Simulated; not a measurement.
**Si_Al in AlN (F-43m): charge-transition levels and formation energies**

Charge states of Si_Al in AlN (F-43m), set against the band edges. Model: a cell of 54 host atoms with 1 Al taken out and 1 Si put in.

Calculated with an electronic-structure code; place-levels on r2SCAN runs: charge-transition levels and formation energies with image-charge correction and potential alignment at the atomic sites; PAW set soft_1.

**1. Set-up**

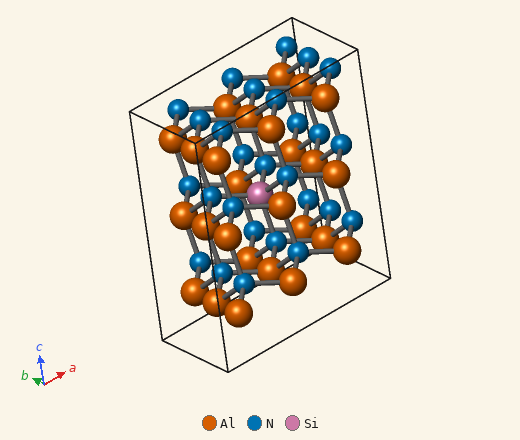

The cell as given, slightly off an axis (aluminium orange, nitrogen blue, silicon pink).

The cell holds 54 atoms: 26 Al, 27 N and 1 Si. Its edges and angles: a = 9.269 Å, b = 9.269 Å, c = 9.269 Å, α = 60.0°, β = 60.0°, γ = 60.0°. It derives from AlN (space group F-43m). Nearest the centre at fractional (0.333, 0.667, 0.667): Si35 at 0.00 Å, N34 at 1.89 Å, N30 at 1.89 Å, N18 at 1.89 Å, N36 at 1.89 Å, Al23 at 3.09 Å, Al31 at 3.09 Å, Al5 at 3.09 Å.

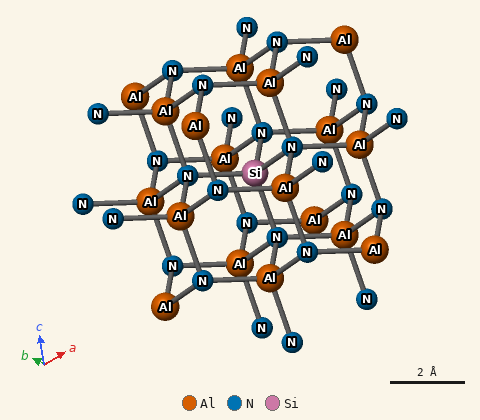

The atoms within 5 Å of the centre.

Structure file:

```xyz
54
Lattice="0.0000 6.5542 6.5542 6.5542 0.0000 6.5542 6.5542 6.5542 0.0000" Properties=species:S:1:pos:R:3 pbc="T T T"
Al    0.0000    0.0000    0.0000
N     1.0924    1.0924    1.0924
Al    2.1847    2.1847    0.0000
N     3.2771    3.2771    1.0924
Al    4.3695    4.3695    0.0000
N     5.4618    5.4618    1.0924
Al    2.1847    0.0000    2.1847
N     3.2771    1.0924    3.2771
Al    4.3695    2.1847    2.1847
N     5.4618    3.2771    3.2771
Al    6.5542    4.3695    2.1847
N     7.6466    5.4618    3.2771
Al    4.3695    0.0000    4.3695
N     5.4618    1.0924    5.4618
Al    6.5542    2.1847    4.3695
N     7.6466    3.2771    5.4618
Al    8.7389    4.3695    4.3695
N     9.8313    5.4618    5.4618
Al    0.0000    2.1847    2.1847
N     1.0924    3.2771    3.2771
Al    2.1847    4.3695    2.1847
N     3.2771    5.4618    3.2771
Al    4.3695    6.5542    2.1847
N     5.4618    7.6466    3.2771
Al    2.1847    2.1847    4.3695
N     3.2771    3.2771    5.4618
Al    4.3695    4.3695    4.3695
N     5.4618    5.4618    5.4618
Al    6.5542    6.5542    4.3695
N     7.6466    7.6466    5.4618
Al    4.3695    2.1847    6.5542
N     5.4618    3.2771    7.6466
Al    6.5542    4.3695    6.5542
N     7.6466    5.4618    7.6466
Si    8.7389    6.5542    6.5542
N     9.8313    7.6466    7.6466
Al    0.0000    4.3695    4.3695
N     1.0924    5.4618    5.4618
Al    2.1847    6.5542    4.3695
N     3.2771    7.6466    5.4618
Al    4.3695    8.7389    4.3695
N     5.4618    9.8313    5.4618
Al    2.1847    4.3695    6.5542
N     3.2771    5.4618    7.6466
Al    4.3695    6.5542    6.5542
N     5.4618    7.6466    7.6466
Al    6.5542    8.7389    6.5542
N     7.6466    9.8313    7.6466
Al    4.3695    4.3695    8.7389
N     5.4618    5.4618    9.8313
Al    6.5542    6.5542    8.7389
N     7.6466    7.6466    9.8313
Al    8.7389    8.7389    8.7389
N     9.8313    9.8313    9.8313
```

The host's dielectric constants go in as inputs: 4.64 for the electrons alone, 8.51 with the ions, computed on the host (DFPT, PBEsol, on the r2SCAN cell), and a cell off the functional's own equilibrium shifts the ionic part.

The cell's shortest repeat is 9.3 Å.

**2. Charge states**

Levels follow from differences of total energies between charge states, each relaxed by itself.

Each atom starts 0.05 Å or so off its site in a random direction: a symmetric start keeps its symmetry, and would miss off-centre moves and Jahn–Teller distortions. Forces are taken at one point at (¼, ¼, ¼). The cell holds 1 electron more than the neutral one, with a uniform background that keeps it neutral on the whole.

The sampling was tested on the host first: at the k-points planned (1x1x1 shifted 0.25 0.25 0.25) its energy lies 0.045 eV an atom from the dense-mesh value, so the final energies take a denser sampling.

One of the inputs; charge, spin and start change from state to state.

Contents of qm1.relax/input.yaml:

```yaml
crystal:
  lattice:
    - [0.0, 6.55418986, 6.55418986]
    - [6.55418986, 0.0, 6.55418986]
    - [6.55418986, 6.55418986, 0.0]
  atoms:
    - { symbol: Al, position: [0.0, 0.0, 0.0] }
    - { symbol: "N", position: [0.08333333, 0.08333333, 0.08333333] }
    - { symbol: Al, position: [0.0, 0.0, 0.33333333] }
    - { symbol: "N", position: [0.08333333, 0.08333333, 0.41666667] }
    - { symbol: Al, position: [0.0, 0.0, 0.66666667] }
    - { symbol: "N", position: [0.08333333, 0.08333333, 0.75] }
    - { symbol: Al, position: [0.0, 0.33333333, 0.0] }
    - { symbol: "N", position: [0.08333333, 0.41666667, 0.08333333] }
    - { symbol: Al, position: [0.0, 0.33333333, 0.33333333] }
    - { symbol: "N", position: [0.08333333, 0.41666667, 0.41666667] }
    - { symbol: Al, position: [0.0, 0.33333333, 0.66666667] }
    - { symbol: "N", position: [0.08333333, 0.41666667, 0.75] }
    - { symbol: Al, position: [0.0, 0.66666667, 0.0] }
    - { symbol: "N", position: [0.08333333, 0.75, 0.08333333] }
    - { symbol: Al, position: [0.0, 0.66666667, 0.33333333] }
    - { symbol: "N", position: [0.08333333, 0.75, 0.41666667] }
    - { symbol: Al, position: [0.0, 0.66666667, 0.66666667] }
    - { symbol: "N", position: [0.08333333, 0.75, 0.75] }
    - { symbol: Al, position: [0.33333333, 0.0, 0.0] }
    - { symbol: "N", position: [0.41666667, 0.08333333, 0.08333333] }
    - { symbol: Al, position: [0.33333333, 0.0, 0.33333333] }
    - { symbol: "N", position: [0.41666667, 0.08333333, 0.41666667] }
    - { symbol: Al, position: [0.33333333, 0.0, 0.66666667] }
    - { symbol: "N", position: [0.41666667, 0.08333333, 0.75] }
    - { symbol: Al, position: [0.33333333, 0.33333333, 0.0] }
    - { symbol: "N", position: [0.41666667, 0.41666667, 0.08333333] }
    - { symbol: Al, position: [0.33333333, 0.33333333, 0.33333333] }
    - { symbol: "N", position: [0.41666667, 0.41666667, 0.41666667] }
    - { symbol: Al, position: [0.33333333, 0.33333333, 0.66666667] }
    - { symbol: "N", position: [0.41666667, 0.41666667, 0.75] }
    - { symbol: Al, position: [0.33333333, 0.66666667, 0.0] }
    - { symbol: "N", position: [0.41666667, 0.75, 0.08333333] }
    - { symbol: Al, position: [0.33333333, 0.66666667, 0.33333333] }
    - { symbol: "N", position: [0.41666667, 0.75, 0.41666667] }
    - { symbol: Si, position: [0.33333333, 0.66666667, 0.66666667] }
    - { symbol: "N", position: [0.41666667, 0.75, 0.75] }
    - { symbol: Al, position: [0.66666667, 0.0, 0.0] }
    - { symbol: "N", position: [0.75, 0.08333333, 0.08333333] }
    - { symbol: Al, position: [0.66666667, 0.0, 0.33333333] }
    - { symbol: "N", position: [0.75, 0.08333333, 0.41666667] }
    - { symbol: Al, position: [0.66666667, 0.0, 0.66666667] }
    - { symbol: "N", position: [0.75, 0.08333333, 0.75] }
    - { symbol: Al, position: [0.66666667, 0.33333333, 0.0] }
    - { symbol: "N", position: [0.75, 0.41666667, 0.08333333] }
    - { symbol: Al, position: [0.66666667, 0.33333333, 0.33333333] }
    - { symbol: "N", position: [0.75, 0.41666667, 0.41666667] }
    - { symbol: Al, position: [0.66666667, 0.33333333, 0.66666667] }
    - { symbol: "N", position: [0.75, 0.41666667, 0.75] }
    - { symbol: Al, position: [0.66666667, 0.66666667, 0.0] }
    - { symbol: "N", position: [0.75, 0.75, 0.08333333] }
    - { symbol: Al, position: [0.66666667, 0.66666667, 0.33333333] }
    - { symbol: "N", position: [0.75, 0.75, 0.41666667] }
    - { symbol: Al, position: [0.66666667, 0.66666667, 0.66666667] }
    - { symbol: "N", position: [0.75, 0.75, 0.75] }
  host:
    repeats: [3, 3, 3]
    atoms:
      - { symbol: Al, position: [0.0, 0.0, 0.0] }
      - { symbol: "N", position: [0.25, 0.25, 0.25] }
total_charge: -1
basis:
  ecutwfc: 500
  xc_grid: 2
hamiltonian:
  xc: r2scan
  pseudopotentials: { kind: paw, paw: { folder: soft_1 } }
kpoints:
  mp_grid: { grid: [1, 1, 1], shift: [0.25, 0.25, 0.25] }
scf:
  occupations: { method: fixed }
  max_iter: 100
output:
  forces: true
  charged_corrections:
    epsilon: 4.64
    static_epsilon: 8.51
    defect_position: [0.333333, 0.666667, 0.666667]
relax:
  f_tol: 0.02
  max_steps: 80
  random_displacement: { amplitude: 0.05, seed: 61 }
checkpoint:
  write: "../qm1.relax.run"
  compress: false
  write_wavefunctions: true
  write_every: 100000
```

Started as:

```
$ dft run input.yaml --threads 4 --pin off --max-ram 7536MiB --backend cpu --events-out ev --progress --plain --runs-dir out
```

Defect states can disperse in a cell of this size, so the energy is taken again at a 2×2×2 shifted mesh, on the relaxed structure.

The run of this state that the levels use, under r2SCAN:

Contents of qm1.point/input.yaml:

```yaml
crystal:
  checkpoint: "../qm1.relax.run"
  host: checkpoint
total_charge: -1
basis:
  ecutwfc: 500
  xc_grid: 2
hamiltonian:
  xc: r2scan
  pseudopotentials: { kind: paw, paw: { folder: soft_1 } }
kpoints:
  mp_grid: { grid: [2, 2, 2], shift: [0.5, 0.5, 0.5] }
scf:
  occupations: { method: fermi_dirac, width: 0.01 }
  max_iter: 100
output:
  forces: true
  eigenvalues: true
  charged_corrections:
    epsilon: 4.64
    static_epsilon: 8.51
    defect_position: [0.333333, 0.666667, 0.666667]
  eigenstates: { localisation: true }
  populations: true
  band_densities: [{ bands: [v1, v1] }, { bands: [c1, c1] }]
  write_density: true
  write_potential: true
  volumetric_format: npy
checkpoint:
  read: "../qm1.relax.run"
  write: "../qm1.point.run"
  compress: false
  write_wavefunctions: false
  write_every: 100000
```

Relaxations under r2SCAN at one point at (¼, ¼, ¼); times on 4 threads of Arm Neoverse V1, shared host:

```tsv
charge	moment (μB)	occupations	outcome	steps	largest displacement against the far atoms (Å)	time
−1	0	fixed	converged	16	0.48	2 min
0	1	fixed	converged	6	0.15	2.2 min
+1	0	fixed	converged	5	0.11	44 s
```

Single points under r2SCAN at a 2×2×2 shifted mesh; times on 4 threads of Arm Neoverse V1, shared host:

```tsv
charge	moment (μB)	occupations	outcome	time
−1	0	fermi-dirac	converged	52 s
0	1	fermi-dirac	converged	2 min
+1	0	fermi-dirac	converged	51 s
```

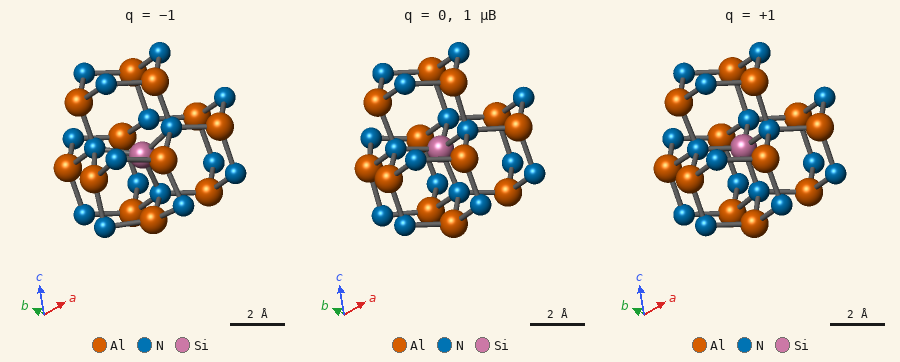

The structures near the centre after relaxation with r2SCAN, by charge.

Distances (Å) from Si35 to the nearest atoms after relaxation with r2SCAN:

```tsv
charge	moment (μB)	1.	2.	3.	4.	5.	6.
−1	0	N 1.81	N 1.81	N 1.81	N 2.30	Al 2.59	Al 2.59
0	1	N 1.79	N 1.79	N 1.79	N 1.87	Al 2.92	Al 2.92
+1	0	N 1.78	N 1.78	N 1.78	N 1.78	Al 3.09	Al 3.09
```

**3. Levels against the band edges, r2SCAN**

A charged cell interacts with its images and the background, and its potential has another zero than the host's. place-levels removes the first by a point-charge model, screened by the static dielectric constant since the ions have relaxed around the charge, and the second by comparing potentials at atoms far from the defect.

The host is a run of the defect-free crystal in the same cutoffs, grids and k-points, so that basis and sampling errors cancel in part in the differences. The host is run in a cell of 2 atoms on a matching mesh. Its band edges are searched through the zone by a band path, so the gap is smaller than, or equal to, that on the mesh. Chemical potentials are energies per atom of Al (fcc) and Si (diamond), run with the same functional and cutoff.

Contents of levels.point.yaml:

```yaml
host:
  run: host.point.run
states: [qm1.point.run, q0_M1.point.run, qp1.point.run]
geometry_from:
  qm1.point.run: qm1.relax.run
  q0_M1.point.run: q0_M1.relax.run
  qp1.point.run: qp1.relax.run
  host.point.run: host.relax.run
chemical_potentials:
  Al:
    energy: -540.418346
    dataset: <sha256 of the dataset>
  Si:
    energy: -639.06578
    dataset: <sha256 of the dataset>
epsilon: 4.64
static_epsilon: 8.51
vertical:
  - { from: qm1.point.run, to: qm1.point_neutral.run }
  - { from: qp1.point.run, to: qp1.point_neutral.run }
```

Started as:

```
$ dft place-levels levels.point.yaml -- --threads 4 --pin off --max-ram 7536MiB
```

Numbers of over 12 decimals in the logs are rounded to 6 here.

The log of the run:

```text
[... repeated set-up lines and file paths are left out, and long positions are rounded to six places ...]
(+1/0) 4.371 eV above the valence edge, in the conduction band
(0/-1) 4.715 eV above the valence edge, in the conduction band
formation energy of charge +1: -1.597 eV with the Fermi level at the valence edge
formation energy of charge 0: +2.774 eV with the Fermi level at the valence edge
formation energy of charge -1: +7.489 eV with the Fermi level at the valence edge
vertical -1 to 0: no energy, since no alignment is typed
  the change from vertical[0].from (qm1.point.run) to vertical[0].to (qm1.point_neutral.run): by its potential at epsilon 4.64 it stands at 0.271 0.603 0.604, with an rms radius of about 2.2 Å (1.2 1.2 1.2 Å across the planes of the cell's vectors); [...]
vertical +1 to 0: no energy, since no alignment is typed
  the change from vertical[1].from (qp1.point.run) to vertical[1].to (qp1.point_neutral.run): by its potential at epsilon 4.64 it stands at 0.377 0.711 0.713, with an rms radius of about 5.1 Å (3.0 3.0 3.0 Å across the planes of the cell's vectors); [...]
  edges by r2scan, gap 3.918 eV; the host is sampled to repeats of 18.54 Å
  the defect's cells are sampled to repeats of 18.54 Å, like sampling
  charge +1: -25174.7794 eV with its correction of +0.313 eV, at epsilon 8.51, aligned at sites: +0.0175 eV, mean over 19 atomic sites at or beyond 4.63 Å from the host's site at [0.3332, 0.6666, 0.6666] by the defect at [0.3333, 0.6667, 0.6667], with [...]
  charge 0: +0.000 eV for its dipole among its images, +0.000 omitted
  charge -1: -25152.2924 eV with its correction of +0.167 eV, at epsilon 8.51, aligned at sites: +0.1293 eV, mean over 19 atomic sites at or beyond 4.63 Å from the host's site at [0.3332, 0.6666, 0.6666] by the defect at [0.3333, 0.6667, 0.6667], with [...]
  of states[2] (qp1.point.run): how wide its charge is, is not read beside other atoms or cores, and a band state would take no correction. [...]
  of states[1] (q0_M1.point.run): its alignment with the host at atomic sites is doubtful: the mean over the far sites moves by -0.1024 eV from their farther parts to their nearer, more than 0.05 eV. [...]
  of vertical[0].to (qm1.point_neutral.run): stability_check_not_made
  of vertical[1].from (qp1.point.run): it parts from the run at its places by a charge that spreads by about 3 Å along one vector (1.3 Å or more is wide), by its potential at epsilon 4.64, taken for that of held ions (one typed too small widens it), where the [...]
  vertical[1].to (qp1.point_neutral.run): levels filled in part (TS 0.004 eV): its energy is of no whole electron's
  of vertical[1].to (qp1.point_neutral.run): its moments are held at its close (magnetization.spin_locking), by a field of 0.293 eV a Bohr magneton, and its energy and levels are of the state that this holds: a run that lets them go can end lower; [...]
```

The job ended after 0.35 s (4 threads of Arm Neoverse V1, shared host).

Levels between the charges placed, in eV above the valence top:

```tsv
	gap (eV)	(+1/0)	(0/−1)
r2SCAN	3.92	4.37	4.71
```

Corrections by state:

```tsv
charge	moment (μB)	image terms and alignment (eV)	band filling (eV)	ε used	over the lowest of its charge, as the program ranks them, band filling apart (eV)
+1	0.0	0.313	-	8.51	0.000
0	1.0	0.000	-	-	0.000
−1	0.0	0.167	-	8.51	0.000
```

The charged structures listed were also run neutral, and place-levels reads from each pair, by the potential or the spins, how wide the charge is by which they differ; that can be the carrier of either run.

```tsv
charge	rms radius (Å)	spread where it is widest against the cell (Å)	wide from (Å)	reading
+1	5.1	2.97	1.31	wide
−1	2.2	1.24	1.31	narrow
```

The neutral runs of these pairs need not share the spin of the lowest neutral state, and very wide values only mean spread over the cell.

From the program's caveats on the states, each cut to its opening words:

- charge +1: how wide its charge is, is not read beside other atoms or cores, and a band state would take no correction
- charge +1: its alignment with the host at atomic sites is doubtful: the mean over the far sites moves by -0.1562 eV from their farther parts to their nearer, more than [...]
- charge 0 (1 μB): its alignment with the host at atomic sites is doubtful: the mean over the far sites moves by -0.1024 eV from their farther parts to their nearer, more than [...]
- charge 0 (1 μB): flagged: stability check not made

The host's formation energy from the elements is -1.603 eV per atom; it sets how far the chemical potentials can move.

Limit set by the element alone; other compounds of these elements are not counted. Chemical potentials from the elements' reference states: Al 0.00 eV, N -3.21 eV, Si 0.00 eV. Formation energies (Al-rich), with the Fermi level at the valence top and at the conduction bottom (gap 3.92 eV):

```tsv
charge	at valence top (eV)	at conduction bottom (eV)	correction included (eV)
+1	-1.60	2.32	0.31
0	2.77	2.77	0.00
−1	7.49	3.57	0.17
```

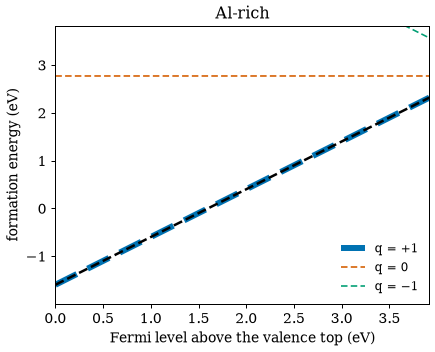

Formation energy against Fermi level; the thick line follows the lowest charge state.

Limit set by the element alone; other compounds of these elements are not counted. Chemical potentials from the elements' reference states: N 0.00 eV, Al -3.21 eV, Si 0.00 eV. Formation energy by charge state (N-rich; gap 3.92 eV):

```tsv
charge	at valence top (eV)	at conduction bottom (eV)	correction included (eV)
+1	-4.80	-0.88	0.31
0	-0.43	-0.43	0.00
−1	4.28	0.36	0.17
```

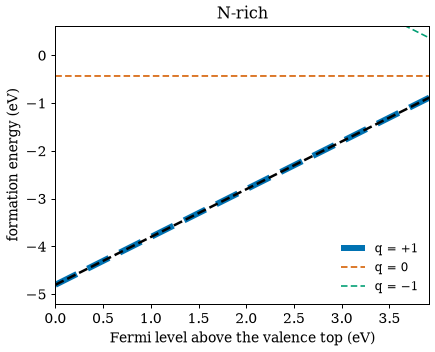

Formation energy against Fermi level; the thick line follows the lowest charge state.

The charge transition levels (eV, zero at the valence-band top of the host):

```tsv
	conduction bottom	valence top
Si_Al	3.92	0.00
```

```tsv
	level	energy (eV)
Si_Al	(+1/0)	4.37
```

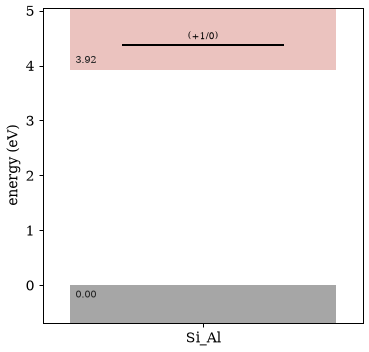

Charge transition levels. Shaded: valence and conduction bands.

**4. Effect of the sampling**

The relaxations' own energies give the levels at their sampling, for comparison.

Contents of levels.relax_mesh.yaml:

```yaml
host:
  run: host.relax.run
states: [qm1.relax.run, q0_M1.relax.run, qp1.relax.run]
chemical_potentials:
  Al:
    energy: -540.418346
    dataset: <sha256 of the dataset>
  Si:
    energy: -639.06578
    dataset: <sha256 of the dataset>
```

Started as:

```
$ dft place-levels levels.relax_mesh.yaml -- --threads 4 --pin off --max-ram 7536MiB
```

The log of the run:

```text
(+1/0) 4.435 eV above the valence edge, in the conduction band
(0/-1) 4.590 eV above the valence edge, in the conduction band
formation energy of charge +1: -1.542 eV with the Fermi level at the valence edge
formation energy of charge 0: +2.892 eV with the Fermi level at the valence edge
formation energy of charge -1: +7.482 eV with the Fermi level at the valence edge
  edges by r2scan, gap 3.870 eV; the host is sampled to repeats of 9.27 Å
[... the lines on each state left out ...]
```

It took 0.12 s on 4 threads.

Levels between neighbouring charges, in eV above the valence top:

```tsv
	gap (eV)	(+1/0)	(0/−1)
one point at (¼, ¼, ¼)	3.87	4.43	4.59
a 2×2×2 shifted mesh	3.92	4.37	4.71
```

Going from one point at (¼, ¼, ¼) to a 2×2×2 shifted mesh moves the levels that carry no band-filling term by up to 0.13 eV and formation energies against the elements by up to 0.12 eV.

**5. Results**

| Quantity | Value |
| --- | --- |
| gap of the host | 3.92 eV (r2SCAN) |
| level (plus 1/0) | 4.37 eV above the valence top, past the conduction bottom |
| level (0/minus 1) | 4.71 eV above the valence top, past the conduction bottom |
| lowest of the charges placed, just above the valence top (0.02 eV) | +1 |
| lowest of the charges placed, just below the conduction bottom (0.02 eV) | +1 |
| lowest formation energy at mid-gap of the charges run, Al-rich | 0.36 eV |
| lowest formation energy at mid-gap of the charges run, N-rich | -2.84 eV |
| standing of these levels | doubtful, see below |

**Reading.** Of the charges placed (−1, 0 and +1), +1 is the lowest from 0.02 eV above the valence top to 0.02 eV below the conduction bottom, a gap of 3.92 eV. A neutral run at a charged structure lies 0.23 eV below the neutral state placed. Unless it holds a band carrier, charge 0 isn't at its lowest here, and with that energy the steps would read (+1/0) 4.14 eV and (0/−1) 4.94 eV, which can change which charges are lowest. Charges above +1 were not placed, so these runs say nothing of levels that involve them. States placed: +1 at 0 μB; 0 at 1 μB; −1 at 0 μB. Other spin states or structures, where not listed, weren't placed. Si is taken at its element; compounds, which aren't counted here, bound the chemical potentials and would shift these formation energies. The lowest formation energy (N-rich) is negative across the gap, so the defect would form by itself: these chemical potentials lie beyond what competing compounds allow, or the host is unstable against it. Going from one point at (¼, ¼, ¼) to a 2×2×2 shifted mesh moves the levels that carry no band-filling term by up to 0.13 eV and formation energies against the elements by up to 0.12 eV. The program doubts the alignment of potentials for at least one state, a sign that the cell is small. What this leaves open: r2SCAN makes the gap too small and tends to spread out bound carriers; where a gas molecule sets a chemical potential or the host's formation energy, its binding is uncorrected; force components of up to 0.52 eV/Å remain in a run at the final settings.

[Logs are printed without paths, hosts, clocks, repeated set-up lines and the standing remarks that a program may print on its own settings, such as how far it seeks lower states.]

[Hosts, paths, dates, database ids (printed as entryN), source tags and the programs' standing remarks are cut or masked in the printed files.]

[Where a table of states has a column of steps, it counts the stored structures, which are thinned; the runs took as many ionic steps or more.]

[A defect's name tells the site on which it was built; relaxed atoms can leave that site.]

[For some hosts the program warned that the k-mesh of the response run may be too coarse for force constants and the static dielectric constant; such warnings are not shown here.]
